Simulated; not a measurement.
# Magnetic state of hypothetical La2CoTe2S2 from several starts

Wanted: the moments of hypothetical La2CoTe2S2 and the energy of each order that was tried.

Method: PBE with U = 4.55 eV on Co d; plane-wave spin-polarised DFT, collinear, default PAW files, relaxation of atoms and cell.

### 1. The structure

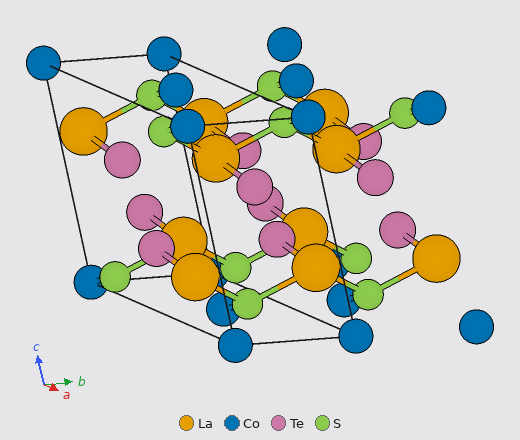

The cell as given, slightly off an axis (lanthanum orange, cobalt blue, tellurium pink, sulfur green). 1×2×1 cells are drawn. This picture shows the conventional cell, with its axes. Bonds to atoms that aren't drawn are left out. Some periodic images of atoms are drawn too.

### 2. Coarse relaxation

Lattice and positions are set free, within the symmetry that the program keeps.

input.yaml

```yaml
crystal:
  lattice:
    - [5.847246, -2.047081, 0.0]
    - [5.847246, 2.047081, 0.0]
    - [-3.866265, 0.0, 6.314567]
  atoms:
    - { symbol: La, position: [0.19312139, 0.19312139, 0.74387124] }
    - { symbol: La, position: [0.80687861, 0.80687861, 0.25612876] }
    - { symbol: Co, position: [0.0, 0.0, 0.0], spin: 3.0 }
    - { symbol: Te, position: [0.44302505, 0.44302505, 0.6855958] }
    - { symbol: Te, position: [0.55697495, 0.55697495, 0.3144042] }
    - { symbol: S, position: [0.8075321, 0.8075321, 0.92030584] }
    - { symbol: S, position: [0.1924679, 0.1924679, 0.07969416] }
magnetization:
  spin_polarized: true
kpoints:
  mp_grid: { grid: [6, 6, 4] }
hamiltonian:
  xc: pbe
  hubbard:
    sites: [{ species: Co, l: d, u_eff: 4.55 }]
    projectors: ortho-atomic
scf:
  occupations: { method: fermi_dirac, width: 0.1 }
  lower_state_search: "off"
relax:
  adjacent_minimum: "off"
  f_tol: 0.05
  max_steps: 40
  cell: { stress_tol: 0.5 }
```

Run with:

```console
> dft run input.yaml --threads 4 --pin off --max-ram 8192MiB --backend cpu --events-out ev --progress --plain --runs-dir out
```

Numbers of over 12 decimals in the logs are rounded to 6 here.

The log of the run:

```text
Engine: dft, aarch64-unknown-linux-gnu
Pseudopotentials: kind: paw
Pseudopotential: La, paw, valence charge 11, recommended cutoff 420 eV (normal), La.paw
Pseudopotential: Co, paw, valence charge 17, recommended cutoff 420 eV (normal), Co.paw
Pseudopotential: Te, paw, valence charge 16, recommended cutoff 420 eV (normal), Te.paw
Pseudopotential: S, paw, valence charge 6, recommended cutoff 420 eV (normal), S.paw
Functional definition: PBE
  parameter kappa = 0.804
  parameter beta = 0.066725
  exchange = pbe_x(kappa = kappa, mu = beta*pi^2/3)
  correlation = pbe_c(beta = beta)
Crystal: 7 atoms, lattice volume = 151.168 Å³
Basis set: ecut = 420 eV, 2967 PW (Γ), exchange–correlation on 90×90×100 points (8 copies of the dense FFT grid, shifted against one another)
Bands: 52, of which v1, the nominal top of the filled ones, is band 42 counted from 1 (41 counted from 0)
Symmetry: 4 space group operations
Space group: C2/m (ITA 12), of the structure as read, at distance tolerance 5.3e-5 Å
Magnetic group: BNS 12.58 (UNI 65), of the structure as read, at distance tolerance 5.3e-5 Å
k-points: 47 of 144
Non-local potential: La, projectors of the file, l = 0: 3, l = 1: 2, l = 2: 2, l = 3: 3
Non-local potential: Co, projectors of the file, l = 0: 3, l = 1: 2, l = 2: 3, l = 3: 1
Non-local potential: Te, projectors of the file, l = 0: 2, l = 1: 2, l = 2: 2, l = 3: 2
Non-local potential: S, projectors of the file, l = 0: 2, l = 1: 2, l = 2: 2
PAW form: soft (Blöchl's): semilocal exchange-correlation on the pseudo side does not see the compensation charge
PAW one-centre angular grid: La, 590 points (default); XC on 64 Gauss nodes
PAW one-centre angular grid: Co, 590 points (default); XC on 64 Gauss nodes
PAW one-centre angular grid: Te, 590 points (default); XC on 64 Gauss nodes
PAW one-centre angular grid: S, 110 points (default); XC on 64 Gauss nodes
Initial density: superposition of atomic densities (chi_scale 0.1, normalization cell, long waves kept (reshape's long-wave potential 0.04 eV rms))
Starting moments: Σ|m| = 3 μB on 1 of 7 sites
Initial wavefunctions: pseudopotential atomic-orbital guess
Functional: x = pbe(κ = 0.804, μ = 0.219515), c = pbe(β = 0.066725)
SCF iter   1: F=—  HF=-33395.596395 eV  |F-HF|=—  |Δ(HF+E_count)|=         —  Δρ=1.19e-1 (↑4.97e-2 ↓1.19e-1)  dr2=7.12e1  dr2_m=2.09e0  M=3.719 μB ∫|m|=4.390 μB  β_m=0.30  ethr=3.10e-3  ⟨swp⟩=5.8  Hψ=16920  notcnv=0
preconditioner: auto → Kerker (q_TF=auto, 2.469 Å⁻¹)  [metal: Δε(μ)=0.005 eV  Ē_g=9.182 eV  σ=0.100 eV  W_gap=0.01  n_scr=44 (ndim 8)  ℏωp=21.6 eV  f_vac=0.000  D(μ)=7.29/eV (n_scr^D=56)]
spin=Collinear: Kerker preconditioning applied to the charge; magnetization (m = ρ↑ − ρ↓) channel mixes plain (no charge-response kernel on spin).
SCF iter   2: F=—  HF=-33394.186490 eV  |F-HF|=—  |Δ(HF+E_count)|=    1.41e0  Δρ=1.81e-1 (↑2.53e-2 ↓1.81e-1)  dr2=4.31e1  dr2_m=1.01e1  M=1.145 μB ∫|m|=1.300 μB  β_m=0.30  ethr=3.10e-3  ⟨swp⟩=4.6  Hψ=13609  notcnv=0  defer=7
SCF iter   3: F=—  HF=-33391.790794 eV  |F-HF|=—  |Δ(HF+E_count)|=    2.40e0  Δρ=3.00e-2 (↑3.00e-2 ↓2.54e-2)  dr2=3.68e0  dr2_m=7.16e-1  M=2.819 μB ∫|m|=2.993 μB  β_m=0.30  ethr=3.10e-3  ⟨swp⟩=4.0  Hψ=11647  notcnv=0  defer=159
SCF iter   4: F=—  HF=-33391.613737 eV  |F-HF|=—  |Δ(HF+E_count)|=   1.77e-1  Δρ=3.12e-2 (↑3.12e-2 ↓2.74e-2)  dr2=1.73e0  dr2_m=9.95e-1  M=2.719 μB ∫|m|=2.898 μB  β_m=0.30  ethr=3.10e-3  ⟨swp⟩=4.5  Hψ=7632  notcnv=0  defer=5
Mixer restart at iter 4: flushing history
spin-set hold released at iteration 4 (the charge has settled, or the pull on large starting moments outlasts its swing): the magnetisation degrees of freedom join the quasi-Newton model from the next iteration; the mixer history was flushed
[...]
relax step  20: F+E_penalty+E_count = -33398.06398523 eV  Δ(F+E_penalty+E_count) = -3.600e-3 eV  max|allowed force component| = 4.533e-2 eV/Å  Δτ_max = 0.0225 Å  P = +0.007 GPa  Ω = 180.136 Å³  energy of the carried Pulay correction = -1.404e-3 eV  (7 SCF iters, dr2 threshold 5.74e-7 eV, accepted)
relax step  21: F+E_penalty+E_count = -33398.06647802 eV  Δ(F+E_penalty+E_count) = -2.493e-3 eV  max|allowed force component| = 4.536e-2 eV/Å  Δτ_max = 0.0000 Å  P = +0.022 GPa  Ω = 180.136 Å³  stress off target by 1.01e-1 GPa  SCF on the basis re-selected at this cell (its energy is not comparable with the rows above)  (10 SCF iters)
basis re-selected at this cell: Δ(F+E_penalty+E_count) = -2.493e-3 eV, ΔP = +0.015 GPa vs the last step (what re-selecting the basis moved, of the pressure what is left beyond the Pulay correction that the steps carried, after the strain that the cell walked since its last selection, with what the two solves' SCF thresholds leave and, on support functions, any second-order correction that the steps lacked; it is no measure of the basis error at this ecutwfc). The dense FFT grid was sized anew with the basis: this SCF ran on 54×54×45 points, the steps before it on 48×48×45, so part of this shift can come from that change (see relax.cell in the input reference). [rest of the remark cut]
SCF converged after 10 iterations
Magnetization: 1.9585 μB (42.4793 up, 40.5207 down)
Absolute magnetization: 2.1096 μB (∫|ρ↑−ρ↓|, with the PAW one-centre terms)
Spin contamination: 0.1084 ħ² per cell (⟨S²⟩ above its minimum at these occupations)
Per-site moments (μB) at R_I (Å): [(0.012551, 1.189099), (0.012551, 1.189099), (1.864706, 1.097071), (-0.0048909, 1.130422), (-0.0048909, 1.130422), (0.00214513, 1.097071), (0.00214513, 1.097071)]
Free energy (F): -33398.066478 eV
Harris-Foulkes:  -33398.066478 eV  (|F-HF|=1.09e-10)
Internal energy: -33398.013697 eV  (E = F + TS)
E sigma→0 (E₀):  -33398.040087 eV
Entropy (-TS):   -0.052781 eV (-7.540 meV/atom)
Fermi energy:    11.283450 eV
--- Per-component energies (eV) ---
  E_band       = -903.342876
  E_kinetic    = 1406.762098
  E_local      = -8540.313854  (includes V_loc(G=0)·N_el)
  E_nonlocal   = 102.907955
  E_hartree    = 4215.428739
  E_xc         = -878.210425
  E_vxc        = -880.461933  (∫ρ·V_xc dr)
  E_hubbard    = 0.865792  (on-site DFT+U / exact-exchange correction)
  E_vhub       = -16.218889  (the Hubbard potential's part of the band-sum identity)
  E_paw        = -22886.843431  (= ΣΔE_a)
  E_vpaw       = -1406.869858  (= ΣTr[D̂ρ^β])
  E_aug_tail   = -0.000284  (compensation charges beyond the density's cutoff)
  E_ewald      = -6818.610288
  E_smearing   = -0.052781  (= −TS)
  E_closure    = 0.000000  (closes the sum)
  Σ components = -33398.066478   (vs F -33398.066478, Δ=0.00e0)
--- Forces (eV/Å), atoms counted from 1 ---
  atom   1  La    -0.04535567    -0.00000000    -0.03324175
  atom   2  La     0.04535567     0.00000000     0.03324175
  atom   3  Co    -0.00000000     0.00000000    -0.00000000
  atom   4  Te    -0.02051157     0.00000000     0.03268033
  atom   5  Te     0.02051157    -0.00000000    -0.03268033
  atom   6  S     -0.01856412     0.00000000    -0.01914079
  atom   7  S      0.01856412     0.00000000     0.01914079
  max |Σ_I F_I| component: 6.94e-18 eV/Å
--- Stress (GPa, compression-positive) ---
       -0.010702       0.000000      -0.092866
        0.000000       0.054498       0.000000
       -0.092933       0.000000       0.023510
  P = ⅓ Tr σ = 0.0224 GPa (0.224 kbar)
Occupation matrices written to <dir>
--- Relaxed structure (19 steps of the walk, 18 accepted, 2 SCFs on fresh bases) ---
  F+E_penalty+E_count = -33398.06647802 eV   max|allowed force component| = 4.536e-2 eV/Å   (the final SCF, on the basis selected at the relaxed cell)
  cell:  # Å, volume = 180.1360 Å³
    - [7.154753, -2.262472, 1.239749]
    - [7.154753, 2.262472, 1.239749]
    - [-3.391972, 0.0, 4.976324]
  atoms:
    - { symbol: La, position: [0.163712, 0.163712, 0.663916] }
    - { symbol: La, position: [0.836288, 0.836288, 0.336084] }
    - { symbol: Co, position: [3.3861076835486216e-19, 3.3861076835486216e-19, -7.064170052601622e-19] }
    - { symbol: Te, position: [0.499865, 0.499865, 0.743103] }
    - { symbol: Te, position: [0.500135, 0.500135, 0.256897] }
    - { symbol: S, position: [0.798830, 0.798830, 0.799123] }
    - { symbol: S, position: [0.201170, 0.201170, 0.200877] }
```

The job ended after 8 min (4 threads of Arm Neoverse V1, shared host; peak memory 1.5 GiB).

The steps of the relaxation:

```
step  energy less that of the first step (eV)  largest force component (eV/Å)  pressure (GPa)  volume (Å³)
   1                                   0.0000                          5.5605           29.84       151.17
   2                                  -3.5698                          0.9797           10.20       170.66
   3                                  -3.9783                          1.0717            6.32       180.25
   4                                  -4.4130                          0.2798            1.05       190.78
   5                                  -4.5196                          0.2887           -0.54       194.38
   6                                  -4.5772                          0.2007           -0.33       193.96
   7                                  -4.6033                          0.1207            0.04       190.86
   8                                  -4.6126                          0.0763           -0.06       190.91
   9                                  -4.6194                          0.0544           -0.03       189.48
  10                                  -4.6498                          0.1554            0.30       183.69
  11                                  -4.6960                          0.3252            0.47       178.37
  12                                  -4.7788                          0.1564           -1.16       177.31
  13                                  -4.7854                          0.2977            1.88       168.78
  14                                  -4.7552                          0.2557            1.96       170.89
  15                                  -4.8405                          0.2354           -0.64       173.83
  16                                  -4.8651                          0.0255            0.16       171.99
 17*                                  -5.1008                          0.0373            2.23       171.99
  18                                  -5.2025                          0.0825            0.97       175.70
  19                                  -5.2511                          0.0958            0.16       179.55
  20                                  -5.2547                          0.0453            0.01       180.14
 21*                                  -5.2572                          0.0454            0.02       180.14
```

Relaxation steps marked * repeat the geometry before them on a plane-wave basis chosen anew for their cell, so energy and pressure can jump there. Relaxation step 14 was tried and not accepted.

The run keeps the 4 symmetry operations that it works with, so distortions that break them were not tested.

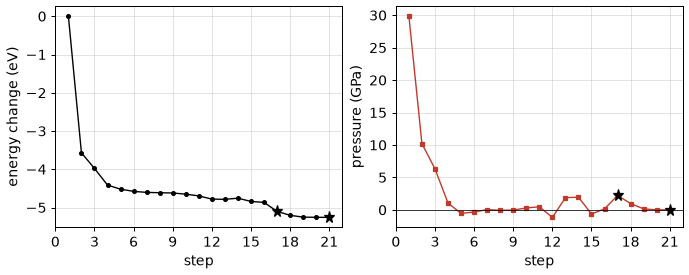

Energy and pressure along the relaxation. Stars mark steps on a basis chosen anew.

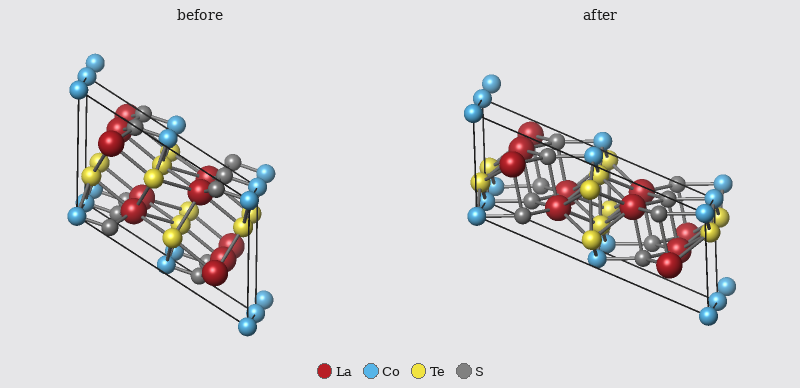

Before and after, at one scale. Bonds to atoms that aren't drawn are left out.

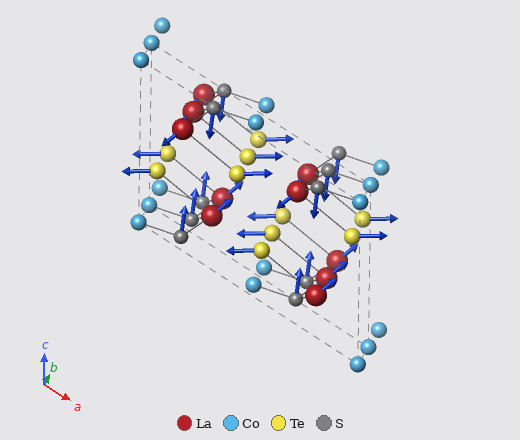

Displacements in the relaxation, exaggerated, measured against the changing cell; the longest in the cell stands for 0.75 Å. Bonds to atoms that aren't drawn are left out. 1×2×1 conventional cells are drawn. Some periodic images of atoms are drawn too.

```
     cell as run  before   after   change
           a (Å)   6.195   7.606  +22.8 %
           b (Å)   6.195   7.606  +22.8 %
           c (Å)   7.404   6.022  -18.7 %
           α (°)  119.53  113.27   -5.2 %
           β (°)  119.53  113.27   -5.2 %
           γ (°)   38.59   34.61  -10.3 %
volume (Å³/atom)   21.60   25.73  +19.2 %
```

The atoms that moved most (Å, as changes of fractional coordinates times the final cell):

```
atom      dx     dy      dz  length
 Te5  -0.618  0.000  -0.427   0.751
 Te4   0.618  0.000   0.427   0.751
  S7  -0.287  0.000   0.625   0.687
  S6   0.287  0.000  -0.625   0.687
 La2   0.150  0.000   0.471   0.494
 La1  -0.150  0.000  -0.471   0.494
```

The relaxation ends with a largest force component of 0.045 eV/Å and a pressure of 0.02 GPa.

[end of part 1 of 3]

[Logs and program files are shortened in this print: banners, set-up blocks, solver, clock and traceback lines can be left out without a mark of their own.]

[Logs are printed without paths, hosts, clocks, repeated set-up lines and the standing remarks that a program may print on its own settings, such as how far it seeks lower states.]

[Hosts, paths, dates, database ids (printed as entryN), source tags and the programs' standing remarks are cut or masked in the printed files.]

[Where a cell is said to come from a database of computed structures, the database is the Materials Project.]
